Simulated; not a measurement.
**CS2: single-point calculation (part 1 of 2)**

CS2 (12 atoms in the cell), computed with DFT r2SCAN, scalar-relativistic, plane waves, PAW, spin-polarised.

The structure was made by swapping elements on the sites of another compound; it need not be a known phase. It belongs to a series of runs on one base structure; here: O -> S, Sn -> C on all its sites, cell and atoms relaxed. Figures and captions count atoms from 1; the log counts them from 0 in places.

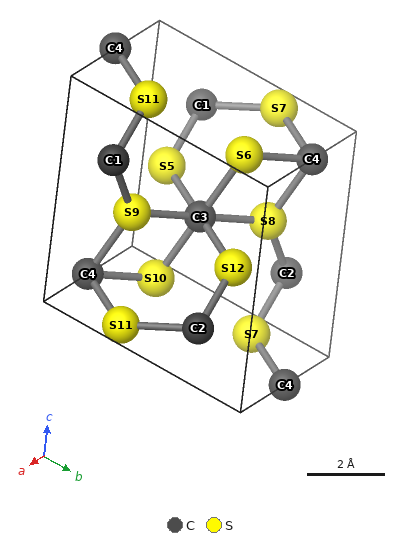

*The structure (ball-and-stick view of the cell of the calculation, seen slightly off an axis; atoms are numbered from 1 in the order of the input). An atom can appear more than once, as a periodic image.*

### Input
```yaml
crystal:
  lattice:
    - [-3.3110936419, 3.4817462585, 3.4817531473]
    - [3.3110936419, -3.4817462585, 3.4817531473]
    - [3.3110936419, 3.4817462585, -3.4817531473]
  atoms:
    - { symbol: C, position: [0.9999687389, 0.2499687389, 0.75], spin: 1.0 }
    - { symbol: C, position: [3.12611e-05, 0.7500312611, 0.25], spin: 1.0 }
    - { symbol: C, position: [0.5, 0.5, 0.5], spin: 1.0 }
    - { symbol: C, position: [0.5, 0.0, 0.0], spin: 1.0 }
    - { symbol: S, position: [0.1941001955, 0.1941267453, 0.5000265499] }
    - { symbol: S, position: [0.6941449553, 0.7500445564, 0.9441003989] }
    - { symbol: S, position: [0.1941001955, 0.6940736456, 0.9999734501] }
    - { symbol: S, position: [0.3059441574, 0.7500445564, 0.5558996011] }
    - { symbol: S, position: [0.6940558426, 0.2499554436, 0.4441003989] }
    - { symbol: S, position: [0.3058550447, 0.2499554436, 0.0558996011] }
    - { symbol: S, position: [0.8058998045, 0.3059263544, 2.65499e-05] }
    - { symbol: S, position: [0.8058998045, 0.8058732547, 0.4999734501] }
basis:
  ecutwfc: 500
kpoints:
  mp_grid: { grid: [4, 4, 4] }
hamiltonian:
  xc: r2scan
scf:
  occupations: { method: gaussian, width: 0.1 }
  lower_state_search: "off"
output:
  forces: true
  stress: true
  eigenvalues: true
  populations: true
magnetization:
  spin_polarized: true
```

Command:
```bash
dft run input.yaml --threads 2 --pin off --max-ram 5120MiB --backend cpu --events-out ev --progress --plain --runs-dir out
```

### Output
```
Engine: dft, x86_64-unknown-linux-gnu
Pseudopotentials: kind: paw
Pseudopotential: C, paw, valence charge 4, recommended cutoff 500 eV (meta_gga), C.paw
Pseudopotential: S, paw, valence charge 6, recommended cutoff 500 eV (meta_gga), S.paw
Functional definition: r2SCAN
  parameter k0 = 0.174
  parameter k1 = 0.065
  parameter a1 = 4.9479
  exchange = r2scan_x(k0 = k0, k1 = k1, a1 = a1)
  correlation = r2scan_c
Crystal: 12 atoms, lattice volume = 160.556 Å³
Basis set: ecut = 500 eV, 4045 PW (Γ), exchange–correlation on 180×180×180 points (64 copies of the dense FFT grid, shifted against one another)
Bands: 46, of which v1, the nominal top of the filled ones, is band 32 counted from 1 (31 counted from 0)
Symmetry: 8 space group operations
Space group: Imma (ITA 74), of the structure as read, at distance tolerance 5.4e-5 Å
Magnetic group: BNS 74.554 (UNI 652), of the structure as read, at distance tolerance 5.4e-5 Å
k-points: 18 of 64
Non-local potential: C, projectors of the file, l = 0: 2, l = 1: 2, l = 2: 1
Non-local potential: S, projectors of the file, l = 0: 2, l = 1: 2, l = 2: 2
PAW form: soft (Blöchl's): semilocal exchange-correlation on the pseudo side does not see the compensation charge
PAW frozen core: C, regenerated for the run's functional (the file was generated under x = pbe(κ = 0.804, μ = 0.2195149727645171), c = pbe(β = 0.06672455060314922))
PAW frozen core: S, regenerated for the run's functional (the file was generated under x = pbe(κ = 0.804, μ = 0.2195149727645171), c = pbe(β = 0.06672455060314922))
PAW one-centre angular grid: C, 302 points (default); XC on 239 of its mesh's 2573 points in the sphere
PAW one-centre angular grid: S, 302 points (default); XC on 160 Gauss nodes
Initial density: superposition of atomic densities (chi_scale 0.1, normalization cell)
Starting moments: Σ|m| = 4 μB on 4 of 12 sites
Initial wavefunctions: pseudopotential atomic-orbital guess
Functional: x = r2scan, c = r2scan; τ floored in thin density (d = 2e-4 eV/Å³)
iter 1 solved again at ethr=2.34e-3 eV; its pass at ethr=3.10e-3 eV (dr2=1.50e0 eV) is discarded
SCF iter   1: F=-8229.754149 eV  HF=-8229.202365 eV  |F-HF|=5.52e-1  |Δ(HF+E_count)|=         —  Δρ=2.81e-2 (↑2.35e-2 ↓2.81e-2)  dr2=1.51e0  dr2_τ=4.41e-2  dr2_m=4.90e-1  M=0.877 μB ∫|m|=1.754 μB  β_m=0.30  ethr=2.34e-3  ⟨swp⟩=1.0  Hψ=9366  notcnv=0
preconditioner: auto → Kerker (q_TF=auto, 2.341 Å⁻¹)  [metal: Δε(μ)=0.023 eV  Ē_g=10.290 eV  σ=0.100 eV  W_gap=0.13  n_scr=42 (ndim 8)  ℏωp=23.4 eV  f_vac=0.000  D(μ)=8.30/eV (n_scr^D=78)]
spin=Collinear: Kerker preconditioning applied to the charge; magnetization (m = ρ↑ − ρ↓) channel mixes plain (no charge-response kernel on spin).
SCF iter   2: F=-8230.149186 eV  HF=-8229.675305 eV  |F-HF|=4.74e-1  |Δ(HF+E_count)|=   4.73e-1  Δρ=2.15e-2 (↑2.02e-2 ↓2.15e-2)  dr2=7.52e-1  dr2_τ=6.57e-3  dr2_m=3.57e-1  M=0.508 μB ∫|m|=1.502 μB  β_m=0.30  ethr=2.34e-3  ⟨swp⟩=2.0  Hψ=2252  notcnv=0  κ⁻¹=1.0e0(r=1)
SCF iter   3: F=-8230.270969 eV  HF=-8229.952376 eV  |F-HF|=3.19e-1  |Δ(HF+E_count)|=   2.77e-1  Δρ=1.46e-2 (↑1.46e-2 ↓1.35e-2)  dr2=1.63e-1  dr2_τ=2.75e-3  dr2_m=2.31e-1  M=0.344 μB ∫|m|=1.296 μB  β_m=0.30  ethr=1.18e-3  ⟨swp⟩=2.0  Hψ=2132  notcnv=0  κ⁻¹=6.5e-2(r=2)
SCF iter   4: F=-8230.318131 eV  HF=-8230.131668 eV  |F-HF|=1.86e-1  |Δ(HF+E_count)|=   1.79e-1  Δρ=1.06e-2 (↑1.06e-2 ↓9.50e-3)  dr2=1.29e-2  dr2_τ=9.51e-4  dr2_m=1.45e-1  M=0.249 μB ∫|m|=1.126 μB  β_m=0.30  ethr=2.55e-4  ⟨swp⟩=2.1  Hψ=2653  notcnv=0  defer=14  κ⁻¹=5.2e-4(r=3)
SCF iter   5: F=-8230.349854 eV  HF=-8230.234706 eV  |F-HF|=1.15e-1  |Δ(HF+E_count)|=   1.03e-1  Δρ=8.65e-3 (↑7.31e-3 ↓8.65e-3)  dr2=6.38e-3  dr2_τ=7.46e-4  dr2_m=9.29e-2  M=0.182 μB ∫|m|=0.984 μB  β_m=0.30  ethr=2.01e-5  ⟨swp⟩=2.0  Hψ=3009  notcnv=0  defer=14  κ⁻¹=1.6e-4(r=4)
SCF iter   6: F=-8230.372844 eV  HF=-8230.296192 eV  |F-HF|=7.67e-2  |Δ(HF+E_count)|=   6.15e-2  Δρ=6.55e-3 (↑6.40e-3 ↓6.55e-3)  dr2=2.18e-4  dr2_τ=4.51e-4  dr2_m=6.17e-2  M=0.128 μB ∫|m|=0.859 μB  β_m=0.30  ethr=9.97e-6  ⟨swp⟩=2.2  Hψ=2803  notcnv=0  defer=14  κ⁻¹=2.1e-5(r=5)
SCF iter   7: F=-8230.387271 eV  HF=-8230.336931 eV  |F-HF|=5.03e-2  |Δ(HF+E_count)|=   4.07e-2  Δρ=5.36e-3 (↑5.25e-3 ↓5.36e-3)  dr2=9.08e-5  dr2_τ=3.02e-4  dr2_m=4.14e-2  M=0.089 μB ∫|m|=0.750 μB  β_m=0.30  ethr=3.41e-7  ⟨swp⟩=3.0  Hψ=3524  notcnv=0  defer=14  κ⁻¹=5.4e-6(r=6)
SCF iter   8: F=-8230.397579 eV  HF=-8230.363729 eV  |F-HF|=3.39e-2  |Δ(HF+E_count)|=   2.68e-2  Δρ=4.42e-3 (↑4.42e-3 ↓4.33e-3)  dr2=2.00e-5  dr2_τ=2.20e-4  dr2_m=2.82e-2  M=0.060 μB ∫|m|=0.655 μB  β_m=0.30  ethr=1.42e-7  ⟨swp⟩=3.1  Hψ=3579  notcnv=0  defer=27  κ⁻¹=6.4e-7(r=7)
SCF iter   9: F=-8230.404993 eV  HF=-8230.381805 eV  |F-HF|=2.32e-2  |Δ(HF+E_count)|=   1.81e-2  Δρ=3.69e-3 (↑3.59e-3 ↓3.69e-3)  dr2=3.94e-5  dr2_τ=1.59e-4  dr2_m=1.95e-2  M=0.038 μB ∫|m|=0.572 μB  β_m=0.33  ethr=3.13e-8  ⟨swp⟩=3.0  Hψ=3783  notcnv=0  defer=43
Mixer restart at iter 9: flushing history
spin-set hold released at iteration 9 (site moments contracting): the magnetisation degrees of freedom join the quasi-Newton model from the next iteration; the mixer history was flushed
SCF iter  10: F=-8230.410937 eV  HF=-8230.395595 eV  |F-HF|=1.53e-2  |Δ(HF+E_count)|=   1.38e-2  Δρ=3.03e-3 (↑2.94e-3 ↓3.03e-3)  dr2=3.17e-5  dr2_τ=1.23e-4  dr2_m=1.31e-2  M=0.020 μB ∫|m|=0.491 μB  β_m=0.41  ethr=3.13e-8  ⟨swp⟩=3.0  Hψ=3775  notcnv=0  defer=59  κ⁻¹=1.0e0(r=1)
SCF iter  11: F=-8230.424851 eV  HF=-8230.423768 eV  |F-HF|=1.08e-3  |Δ(HF+E_count)|=   2.82e-2  Δρ=6.74e-4 (↑6.74e-4 ↓6.04e-4)  dr2=1.69e-5  dr2_τ=6.84e-6  dr2_m=5.99e-4  M=-0.046 μB ∫|m|=0.131 μB  β_m=0.54  ethr=3.13e-8  ⟨swp⟩=4.8  Hψ=5269  notcnv=0  defer=82  κ⁻¹=6.4e-4(r=2)
SCF iter  12: F=-8230.425533 eV  HF=-8230.425391 eV  |F-HF|=1.41e-4  |Δ(HF+E_count)|=   1.62e-3  Δρ=2.21e-4 (↑2.13e-4 ↓2.21e-4)  dr2=5.14e-7  dr2_τ=1.99e-6  dr2_m=6.89e-5  M=-0.026 μB ∫|m|=0.054 μB  β_m=1.20  ethr=2.63e-8  ⟨swp⟩=3.0  Hψ=3982  notcnv=0  defer=163  κ⁻¹=3.7e-4(r=3)
SCF iter  13: F=-8230.425632 eV  HF=-8230.425625 eV  |F-HF|=6.98e-6  |Δ(HF+E_count)|=   2.34e-4  Δρ=3.77e-5 (↑3.25e-5 ↓3.77e-5)  dr2=1.70e-6  dr2_τ=1.67e-7  dr2_m=1.48e-6  M=-0.012 μB ∫|m|=0.014 μB  β_m=1.20  ethr=8.03e-10  ⟨swp⟩=4.3  Hψ=4702  notcnv=0  defer=187  κ⁻¹=2.8e-4(r=4)
SCF iter  14: F=-8230.425637 eV  HF=-8230.425635 eV  |F-HF|=1.52e-6  |Δ(HF+E_count)|=   1.03e-5  Δρ=1.69e-5 (↑1.69e-5 ↓1.38e-5)  dr2=3.25e-7  dr2_τ=2.02e-8  dr2_m=2.69e-7  M=-0.006 μB ∫|m|=0.007 μB  β_m=1.20  ethr=8.03e-10  ⟨swp⟩=3.6  Hψ=3507  notcnv=0  defer=187  κ⁻¹=1.7e-5(r=5)
SCF iter  15: F=-8230.425638 eV  HF=-8230.425638 eV  |F-HF|=1.42e-7  |Δ(HF+E_count)|=   2.67e-6  Δρ=8.08e-6 (↑8.08e-6 ↓4.97e-6)  dr2=2.66e-8  dr2_τ=2.32e-9  dr2_m=5.46e-8  M=-0.002 μB ∫|m|=0.003 μB  β_m=0.90  ethr=1.56e-10  ⟨swp⟩=10.2  Hψ=8167  notcnv=0  κ⁻¹=3.6e-6(r=6)
SCF iter  16: F=-8230.425639 eV  HF=-8230.425639 eV  |F-HF|=5.81e-8  |Δ(HF+E_count)|=   4.49e-7  Δρ=2.39e-6 (↑2.39e-6 ↓1.87e-6)  dr2=1.48e-8  dr2_τ=1.34e-10  dr2_m=3.29e-9  M=-0.000 μB ∫|m|=0.000 μB  β_m=1.20  ethr=4.15e-11  ⟨swp⟩=5.1  Hψ=5823  notcnv=0  κ⁻¹=3.4e-7(r=7)
iter 17 did not close the SCF: its close was put off for a magnetic moment that had not settled (scf_convergence_deferred on its scf_iter line)
SCF iter  17: F=-8230.425639 eV  HF=-8230.425639 eV  |F-HF|=5.29e-9  |Δ(HF+E_count)|=   3.92e-8  Δρ=6.11e-7 (↑5.20e-7 ↓6.11e-7)  dr2=1.47e-9  dr2_τ=1.53e-11  dr2_m=1.17e-10  M=0.000 μB ∫|m|=0.000 μB  β_m=1.20  ethr=2.31e-11  ⟨swp⟩=4.9  Hψ=5796  notcnv=0  κ⁻¹=3.7e-8(r=8)
iter 18 did not close the SCF: its close was put off for a magnetic moment that had not settled (scf_convergence_deferred on its scf_iter line)
SCF iter  18: F=-8230.425639 eV  HF=-8230.425639 eV  |F-HF|=2.93e-10  |Δ(HF+E_count)|=   4.08e-9  Δρ=4.63e-7 (↑3.60e-7 ↓4.63e-7)  dr2=7.49e-10  dr2_τ=1.17e-11  dr2_m=9.42e-11  M=0.000 μB ∫|m|=0.000 μB  β_m=0.57  ethr=2.30e-12  ⟨swp⟩=1.0  Hψ=4445  notcnv=0  κ⁻¹=9.4e-9(r=8)
iter 19 did not close the SCF: its close was put off for a magnetic moment that had not settled (scf_convergence_deferred on its scf_iter line)
SCF iter  19: F=-8230.425639 eV  HF=-8230.425639 eV  |F-HF|=2.49e-10  |Δ(HF+E_count)|=  7.71e-10  Δρ=2.74e-7 (↑2.42e-7 ↓2.74e-7)  dr2=1.24e-10  dr2_τ=1.49e-12  dr2_m=8.21e-11  M=0.000 μB ∫|m|=0.000 μB  β_m=0.33  ethr=1.17e-12  ⟨swp⟩=1.0  Hψ=4487  notcnv=0  κ⁻¹=2.9e-8(r=8)
SCF iter  20: F=-8230.425639 eV  HF=-8230.425639 eV  |F-HF|=1.98e-10  |Δ(HF+E_count)|=  2.91e-11  Δρ=1.12e-7 (↑1.12e-7 ↓1.12e-7)  dr2=1.48e-11  dr2_τ=4.28e-13  dr2_m=1.69e-11  M=-0.000 μB ∫|m|=0.000 μB  ethr=1.00e-12  ⟨swp⟩=1.0  Hψ=4384  notcnv=0
WARN: the starting moments were not kept: the SCF closed with an absolute magnetisation of 2.6e-5 μB, where they sum to 4 μB in size (4 sites). That is at most 0.1 of that sum. Measured as dr2_m measures the in/out step, that magnetisation stands 3.0e-11 eV from none, at or under the dr2_threshold of 1.0e-7 eV: it is no larger than a step whose dr2_m would equal this threshold. The system may hold no moment; this SCF shows only that its start led to no more than that. To try another start: raise the starting moments (crystal.atoms[].spin, magnetization.per_species, magnetization.initial_magnetization, or on a non-collinear deck that types none of these the spinor_matrix: blocks that start its atoms; where the total moment is fixed, keep their sum and leave initial_magnetization as it is; typed ones take the place of any that the run laid by itself, positive ones on a crystal's lanthanoids without a Hubbard term where scf.initial_density.shell_occupations: [] is typed) or, if the notice of its spin-set hold's release reads "site moments contracting" or "site moments show no strong build", lengthen the hold (scf.mixing.spin_hold: { on: { confirm: 4 } }). Each may lead to a state that holds a moment. A second SCF, from the converged charge density, with the starting moments and any scf.initial_density.shell_occupations laid on it anew, would have followed, and was not run: the deck does not ask for one (magnetization.retry_lost_moments is false, the default). To let it run, set magnetization.retry_lost_moments: true and run the deck again, where that key's refused combinations let it; where memory then withholds it, that run's warning says so.
SCF 1 converged in 20 iterations: F = -8230.425639 eV  dr2 = 1.48e-11
  greatest PAW one-centre occupation: 0.900 electrons in one spin orbital (limit 2), on the S atom at site 11 (counted from 0), in its partial waves of l = 0
```

The r2SCAN single point behind this (12 atoms in its input) took 43 s on 2 threads of Intel Xeon Platinum 8375C (Ice Lake), with a peak memory of 1 GiB. The host was shared, so the time is rough. The program was a development build.
